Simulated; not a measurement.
# Molecular dynamics, with input and output: Si2NH5 (part 1 of 3)

Si2NH5, computed with RKS PBE/6-31G*.

The geometry comes from this level: PBE0-D4/def2-TZVP. Figures and captions count atoms from 1; the log counts them from 0 in places.

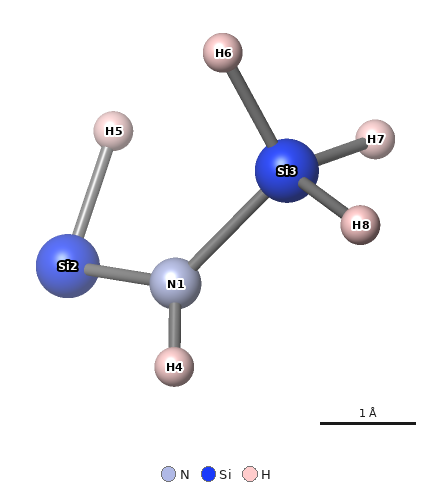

Figure 1. The structure as given in the input (ball-and-stick view, seen at a tilt; atoms are numbered from 1 in the order of the input). Bond lengths as drawn: H–N 1.01 Å, H–Si 1.48 to 1.54 Å and N–Si 1.72 to 1.75 Å.

### Results in brief

```json
{"quantity": "outcome", "value": "finished"}
{"quantity": "mean temperature over the second half", "value": "948 K"}
{"quantity": "trajectory", "value": "50 steps, 25 fs"}
{"quantity": "ensemble", "value": "nvt_langevin"}
{"quantity": "temperature in the input", "value": "1500 K"}
{"quantity": "time step", "value": "0.5 fs"}
{"quantity": "potential energy (last step)", "value": "−17314.1697 eV"}
{"quantity": "SCF solution under orbital rotations (last step)", "value": "stable"}
{"quantity": "largest force (length of the vector) (last step)", "value": "5.230 eV/Å"}
{"quantity": "dipole moment (last step)", "value": "1.20 D"}
{"quantity": "hardware", "value": "2 threads of Arm Neoverse V2, 23 GiB of memory available, shared host"}
{"quantity": "wall time", "value": "39 s (CPU time 76 s)"}
{"quantity": "peak memory", "value": "0.36 GiB"}
```

### Remarks

So short a trajectory is not equilibrated. The logged temperature at the start can lie below the typed one, since it is counted over all degrees of freedom. The temperature stays far from the 1500 K of the thermostat over the second half: the run isn't equilibrated.

### The input
```yaml
crystal:
  periodic: [false, false, false]
  atoms:
    - {symbol: N, position_ang: [-0.713588, 0.003786, -0.646674]}
    - {symbol: Si, position_ang: [-0.432426, 1.402134, -1.605403]}
    - {symbol: Si, position_ang: [0.274377, -0.546487, 0.685237]}
    - {symbol: H, position_ang: [-1.526092, -0.553569, -0.872471]}
    - {symbol: H, position_ang: [0.839671, 1.787570, -0.830814]}
    - {symbol: H, position_ang: [0.325400, 0.477909, 1.757298]}
    - {symbol: H, position_ang: [1.655823, -0.835443, 0.227706]}
    - {symbol: H, position_ang: [-0.330865, -1.793000, 1.229220]}
basis:
  gaussian: {orbitals: "6-31G*"}
hamiltonian: {xc: {name: PBE}}
md: {timestep: 0.5 fs, n_steps: 50, ensemble: nvt_langevin, temperature: 1500, initial_velocities: maxwell_boltzmann, friction: 0.01, seed: 371}
```

Command:
```bash
dft run in.yaml --threads 2 --pin off --events-out ev --progress --plain --max-ram 4352MiB
```

### The program's output
```
Functional definition: PBE
  name "PBE"
  cite "Perdew, Burke & Ernzerhof, Phys. Rev. Lett. 77, 3865 (1996) doi:10.1103/PhysRevLett.77.3865"
  parent pbe
  parameter kappa = 0.804
  parameter beta = 0.06672455060314922
  exchange = pbe_x(kappa = kappa, mu = beta*pi^2/3)
  correlation = pbe_c(beta = beta)
812 factors; their error is unknown
mean field evaluation 1: about -17306.8042 eV, gradient 6.3e1 eV
mean field evaluation 2: about -17256.3564 eV, gradient 1.3e2 eV
mean field evaluation 4: about -17314.8964 eV, gradient 7.4e0 eV
mean field evaluation 8: about -17315.1162 eV, gradient 5.4e-2 eV
mean field evaluation 16: about -17315.0438 eV, gradient 3.9e-5 eV
mean field -17315.04384857 eV, -636.3161248768 hartree, gradient 3.9e-5 eV, S^2 0.000000; 0 other end points of the search recorded, 0 dependent functions left out
the calculation of the forces begins
reference -17315.04388409 eV, -636.3161261822 hartree; 20, 20 occupied and 43, 43 virtual orbitals, 812 factors
md step     0: t =     0.00 fs  T =  1312.5 K  F+E_penalty+E_count = -17315.04384857 eV  E_kin = 1.357230 eV  (25 SCF iters)
these checks for a lower state are left out or cut short: starts, cluster_reference, orbital_swaps, neighbouring_geometries, increment
812 factors; their error is unknown
mean field -17315.02882538 eV, -636.3155727847 hartree, gradient 2.1e-5 eV, S^2 0.000000; 0 other end points of the search recorded, 0 dependent functions left out
the calculation of the forces begins
reference -17315.02886089 eV, -636.3155740897 hartree; 20, 20 occupied and 43, 43 virtual orbitals, 812 factors
md step     1: t =     0.50 fs  T =  1323.5 K  F+E_penalty+E_count = -17315.02882538 eV  E_kin = 1.368630 eV  (27 SCF iters)
[... from here on the SCF iterations and repeated set-up lines of each step are left out, up to the last step ...]
md step     2: t =     1.00 fs  T =  1310.2 K  F+E_penalty+E_count = -17314.98381232 eV  E_kin = 1.354896 eV  (28 SCF iters)
md step     3: t =     1.50 fs  T =  1356.9 K  F+E_penalty+E_count = -17314.90990180 eV  E_kin = 1.403155 eV  (28 SCF iters)
md step     4: t =     2.00 fs  T =  1371.9 K  F+E_penalty+E_count = -17314.81704602 eV  E_kin = 1.418636 eV  (28 SCF iters)
md step     5: t =     2.50 fs  T =  1217.7 K  F+E_penalty+E_count = -17314.72673381 eV  E_kin = 1.259198 eV  (28 SCF iters)
md step     6: t =     3.00 fs  T =  1053.6 K  F+E_penalty+E_count = -17314.65453049 eV  E_kin = 1.089506 eV  (27 SCF iters)
md step     7: t =     3.50 fs  T =  1024.3 K  F+E_penalty+E_count = -17314.60336258 eV  E_kin = 1.059247 eV  (28 SCF iters)
md step     8: t =     4.00 fs  T =  1020.2 K  F+E_penalty+E_count = -17314.57148613 eV  E_kin = 1.054937 eV  (28 SCF iters)
md step     9: t =     4.50 fs  T =   947.2 K  F+E_penalty+E_count = -17314.55580004 eV  E_kin = 0.979441 eV  (28 SCF iters)
md step    10: t =     5.00 fs  T =  1000.7 K  F+E_penalty+E_count = -17314.54906677 eV  E_kin = 1.034768 eV  (29 SCF iters)
md step    11: t =     5.50 fs  T =  1084.1 K  F+E_penalty+E_count = -17314.53806798 eV  E_kin = 1.121063 eV  (29 SCF iters)
md step    12: t =     6.00 fs  T =  1130.2 K  F+E_penalty+E_count = -17314.51484270 eV  E_kin = 1.168748 eV  (29 SCF iters)
md step    13: t =     6.50 fs  T =  1084.3 K  F+E_penalty+E_count = -17314.47861203 eV  E_kin = 1.121258 eV  (28 SCF iters)
md step    14: t =     7.00 fs  T =  1005.7 K  F+E_penalty+E_count = -17314.42495539 eV  E_kin = 1.039988 eV  (28 SCF iters)
md step    15: t =     7.50 fs  T =   949.3 K  F+E_penalty+E_count = -17314.34881021 eV  E_kin = 0.981679 eV  (29 SCF iters)
md step    16: t =     8.00 fs  T =   930.5 K  F+E_penalty+E_count = -17314.25802050 eV  E_kin = 0.962224 eV  (28 SCF iters)
md step    17: t =     8.50 fs  T =   829.5 K  F+E_penalty+E_count = -17314.16758715 eV  E_kin = 0.857804 eV  (27 SCF iters)
md step    18: t =     9.00 fs  T =   812.8 K  F+E_penalty+E_count = -17314.08697511 eV  E_kin = 0.840466 eV  (28 SCF iters)
md step    19: t =     9.50 fs  T =   806.5 K  F+E_penalty+E_count = -17314.03151474 eV  E_kin = 0.833992 eV  (28 SCF iters)
md step    20: t =    10.00 fs  T =   808.7 K  F+E_penalty+E_count = -17314.00730882 eV  E_kin = 0.836307 eV  (28 SCF iters)
md step    21: t =    10.50 fs  T =   757.7 K  F+E_penalty+E_count = -17314.01238184 eV  E_kin = 0.783570 eV  (28 SCF iters)
md step    22: t =    11.00 fs  T =   769.9 K  F+E_penalty+E_count = -17314.03803702 eV  E_kin = 0.796144 eV  (29 SCF iters)
md step    23: t =    11.50 fs  T =   789.8 K  F+E_penalty+E_count = -17314.07486811 eV  E_kin = 0.816715 eV  (29 SCF iters)
md step    24: t =    12.00 fs  T =   847.2 K  F+E_penalty+E_count = -17314.11765798 eV  E_kin = 0.876112 eV  (29 SCF iters)
md step    25: t =    12.50 fs  T =   907.8 K  F+E_penalty+E_count = -17314.16346353 eV  E_kin = 0.938764 eV  (29 SCF iters)
md step    26: t =    13.00 fs  T =   923.5 K  F+E_penalty+E_count = -17314.20198848 eV  E_kin = 0.954951 eV  (30 SCF iters)
md step    27: t =    13.50 fs  T =   943.3 K  F+E_penalty+E_count = -17314.22896248 eV  E_kin = 0.975483 eV  (29 SCF iters)
md step    28: t =    14.00 fs  T =   960.9 K  F+E_penalty+E_count = -17314.24430310 eV  E_kin = 0.993644 eV  (30 SCF iters)
md step    29: t =    14.50 fs  T =   922.8 K  F+E_penalty+E_count = -17314.24723440 eV  E_kin = 0.954219 eV  (29 SCF iters)
md step    30: t =    15.00 fs  T =   828.8 K  F+E_penalty+E_count = -17314.24077051 eV  E_kin = 0.857070 eV  (29 SCF iters)
md step    31: t =    15.50 fs  T =   851.6 K  F+E_penalty+E_count = -17314.22674368 eV  E_kin = 0.880588 eV  (29 SCF iters)
md step    32: t =    16.00 fs  T =   862.6 K  F+E_penalty+E_count = -17314.20110135 eV  E_kin = 0.891959 eV  (29 SCF iters)
md step    33: t =    16.50 fs  T =   818.8 K  F+E_penalty+E_count = -17314.16336659 eV  E_kin = 0.846732 eV  (29 SCF iters)
md step    34: t =    17.00 fs  T =   773.9 K  F+E_penalty+E_count = -17314.12516272 eV  E_kin = 0.800252 eV  (30 SCF iters)
md step    35: t =    17.50 fs  T =   718.6 K  F+E_penalty+E_count = -17314.10267172 eV  E_kin = 0.743053 eV  (30 SCF iters)
md step    36: t =    18.00 fs  T =   748.8 K  F+E_penalty+E_count = -17314.10675930 eV  E_kin = 0.774362 eV  (28 SCF iters)
md step    37: t =    18.50 fs  T =   761.5 K  F+E_penalty+E_count = -17314.14143305 eV  E_kin = 0.787435 eV  (29 SCF iters)
md step    38: t =    19.00 fs  T =   861.0 K  F+E_penalty+E_count = -17314.20083404 eV  E_kin = 0.890367 eV  (29 SCF iters)
md step    39: t =    19.50 fs  T =   891.8 K  F+E_penalty+E_count = -17314.26676408 eV  E_kin = 0.922187 eV  (29 SCF iters)
md step    40: t =    20.00 fs  T =  1013.6 K  F+E_penalty+E_count = -17314.32665308 eV  E_kin = 1.048174 eV  (29 SCF iters)
md step    41: t =    20.50 fs  T =  1042.7 K  F+E_penalty+E_count = -17314.37199848 eV  E_kin = 1.078263 eV  (29 SCF iters)
md step    42: t =    21.00 fs  T =  1161.2 K  F+E_penalty+E_count = -17314.39525738 eV  E_kin = 1.200785 eV  (30 SCF iters)
md step    43: t =    21.50 fs  T =  1179.1 K  F+E_penalty+E_count = -17314.39411419 eV  E_kin = 1.219335 eV  (28 SCF iters)
md step    44: t =    22.00 fs  T =  1173.9 K  F+E_penalty+E_count = -17314.37204042 eV  E_kin = 1.213933 eV  (28 SCF iters)
md step    45: t =    22.50 fs  T =  1158.5 K  F+E_penalty+E_count = -17314.33888375 eV  E_kin = 1.198013 eV  (28 SCF iters)
md step    46: t =    23.00 fs  T =  1101.2 K  F+E_penalty+E_count = -17314.29962442 eV  E_kin = 1.138772 eV  (28 SCF iters)
md step    47: t =    23.50 fs  T =  1124.3 K  F+E_penalty+E_count = -17314.25683436 eV  E_kin = 1.162663 eV  (28 SCF iters)
md step    48: t =    24.00 fs  T =  1021.6 K  F+E_penalty+E_count = -17314.21484988 eV  E_kin = 1.056401 eV  (28 SCF iters)
md step    49: t =    24.50 fs  T =   966.9 K  F+E_penalty+E_count = -17314.18046776 eV  E_kin = 0.999835 eV  (28 SCF iters)
these checks for a lower state are left out or cut short: starts, cluster_reference, orbital_swaps, neighbouring_geometries, increment
812 factors; their error is unknown
mean field -17314.16971455 eV, -636.2840010438 hartree, gradient 1.2e-5 eV, S^2 0.000000; 0 other end points of the search recorded, 0 dependent functions left out
the calculation of the forces begins
reference -17314.16974989 eV, -636.2840023425 hartree; 20, 20 occupied and 43, 43 virtual orbitals, 812 factors
812 factors; their error is unknown
mean field evaluation 416: about -17314.2453 eV, gradient 3.1e-1 eV
mean field -17314.16971455 eV, -636.2840010438 hartree, gradient 1.4e-5 eV, S^2 0.000000; 1 other end points of the search recorded, 0 dependent functions left out
the calculation of the forces begins
reference -17314.16974989 eV, -636.2840023425 hartree; 20, 20 occupied and 43, 43 virtual orbitals, 812 factors
md step    50: t =    25.00 fs  T =   931.2 K  F+E_penalty+E_count = -17314.16971455 eV  E_kin = 0.962969 eV  (28 SCF iters)
```

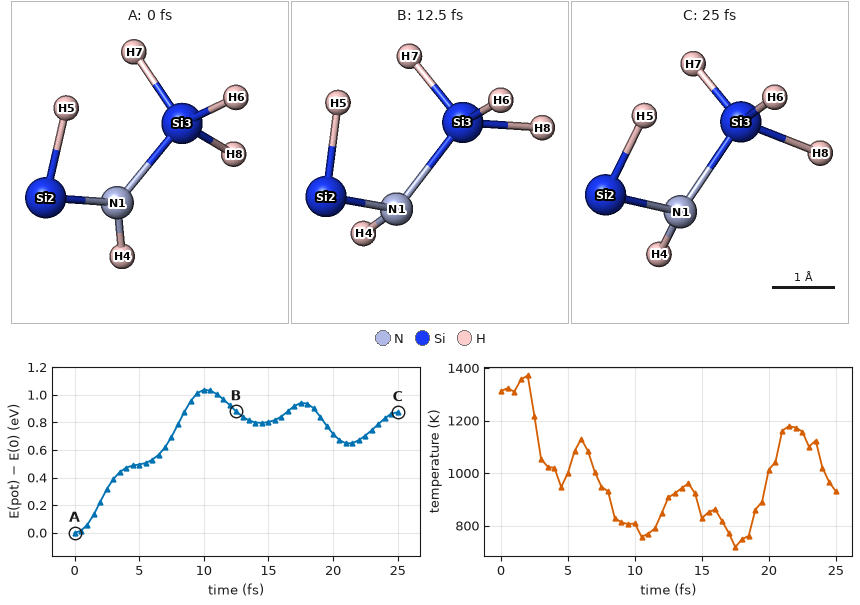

Figure 2. Frames of the molecular dynamics (ball-and-stick, seen at an oblique angle) above the curves, on which the letters mark them. The trajectory kept here has 51 frames over 25 fs. The temperature starts at 1312 K, ranges from 719 to 1372 K and averages 948 K over the second half. The potential energy ends 0.874 eV above its first value. After an unweighted best fit of the last frame on the first, the root-mean-square displacement is 0.32 Å.

```
Total energy: -17314.16974989 eV, -636.2840023425 hartree
Atom 0 at    -0.852556    -0.095557    -0.818877 Å, force     1.114802     1.535729    -1.058907 eV/Å
Atom 1 at    -0.370371     1.575921    -1.535333 Å, force    -0.870607    -1.640686     0.067289 eV/Å
Atom 2 at     0.117981    -0.535295     0.639342 Å, force    -5.026771    -0.365284     1.394981 eV/Å
Atom 3 at    -1.193310    -0.776644    -1.554455 Å, force     0.375586     0.744045     1.141256 eV/Å
Atom 4 at     0.412478     2.111823    -0.308079 Å, force    -0.078188    -0.253539     0.128204 eV/Å
Atom 5 at    -0.013189     0.713405     1.537347 Å, force     0.261068    -0.830030    -0.298069 eV/Å
Atom 6 at     1.398749    -0.841322     0.273383 Å, force     2.957965    -0.771264    -0.506944 eV/Å
Atom 7 at    -0.682173    -1.845503     1.390096 Å, force     1.266145     1.581029    -0.867809 eV/Å
Dipole moment:     0.130303    -0.211982    -0.009652 e Å
```

### Trajectory as extended XYZ (Å, eV, eV/Å), 51 frames, from step=0 to step=50
```
8
Properties=species:S:1:pos:R:3:forces:R:3 step=0 time_fs=0.0 energy=-17315.04385 temperature=1312.5
N    -0.7136    0.0038   -0.6467   -0.0503  -0.0980   0.0413
Si   -0.4324    1.4021   -1.6054   -0.1111   0.6303  -0.6379
Si    0.2744   -0.5465    0.6852    0.2633  -0.1216   0.3345
H    -1.5261   -0.5536   -0.8725   -0.4682  -0.3114  -0.1402
H     0.8397    1.7876   -0.8308    0.1994   0.0497   0.1296
H     0.3254    0.4779    1.7573    0.0185   0.1508   0.2070
H     1.6558   -0.8354    0.2277    0.2419  -0.0699  -0.0502
H    -0.3309   -1.7930    1.2292   -0.0935  -0.2298   0.1159
8
Properties=species:S:1:pos:R:3:forces:R:3 step=1 time_fs=0.5 energy=-17315.02883 temperature=1323.5
N    -0.7147    0.0075   -0.6492   -0.4097  -0.6113   0.0273
Si   -0.4300    1.4033   -1.6033   -0.1364   0.6886  -0.7598
Si    0.2706   -0.5494    0.6857    0.7967   0.3235   0.0401
H    -1.5063   -0.5867   -0.9061   -0.1156   0.0409  -0.0151
H     0.8488    1.7819   -0.8431    0.2053   0.0752   0.1908
H     0.3216    0.4885    1.7443    0.0266   0.1529   0.2087
H     1.6690   -0.8314    0.2171   -0.0405  -0.0281   0.0582
H    -0.3015   -1.7712    1.2508   -0.3264  -0.6417   0.2497
8
Properties=species:S:1:pos:R:3:forces:R:3 step=2 time_fs=1.0 energy=-17314.98381 temperature=1310.2
N    -0.7159    0.0112   -0.6518   -0.7885  -1.1885  -0.0369
Si   -0.4279    1.4049   -1.6015   -0.1334   0.7506  -0.8626
Si    0.2671   -0.5524    0.6858    1.2745   0.7802  -0.2459
H    -1.4858   -0.6209   -0.9410    0.2540   0.4587   0.1565
H     0.8601    1.7760   -0.8552    0.1863   0.0952   0.2359
H     0.3175    0.4991    1.7319    0.0346   0.1455   0.1992
H     1.6815   -0.8266    0.2062   -0.2880   0.0015   0.1562
H    -0.2737   -1.7511    1.2727   -0.5394  -1.0431   0.3977
8
Properties=species:S:1:pos:R:3:forces:R:3 step=3 time_fs=1.5 energy=-17314.90990 temperature=1356.9
N    -0.7176    0.0151   -0.6547   -1.1075  -1.7841  -0.1112
Si   -0.4261    1.4068   -1.5994   -0.1187   0.8175  -0.9599
Si    0.2635   -0.5556    0.6857    1.6896   1.2635  -0.5301
H    -1.4632   -0.6552   -0.9761    0.5593   0.8838   0.3429
H     0.8709    1.7699   -0.8654    0.1620   0.1164   0.2738
H     0.3131    0.5100    1.7197    0.0425   0.1271   0.1791
H     1.6919   -0.8207    0.1947   -0.4925   0.0155   0.2425
H    -0.2480   -1.7315    1.2953   -0.7348  -1.4397   0.5629
8
Properties=species:S:1:pos:R:3:forces:R:3 step=4 time_fs=2.0 energy=-17314.81705 temperature=1371.9
N    -0.7190    0.0190   -0.6581   -1.3317  -2.3507  -0.1713
Si   -0.4240    1.4092   -1.5970   -0.0942   0.8981  -1.0591
Si    0.2596   -0.5590    0.6855    2.0356   1.7038  -0.7997
H    -1.4367   -0.6869   -1.0120    0.7593   1.2625   0.5223
H     0.8807    1.7654   -0.8733    0.1380   0.1387   0.3075
H     0.3090    0.5206    1.7070    0.0488   0.1098   0.1605
H     1.7001   -0.8150    0.1829   -0.6600   0.0193   0.3182
H    -0.2238   -1.7146    1.3192   -0.8958  -1.7816   0.7215
```
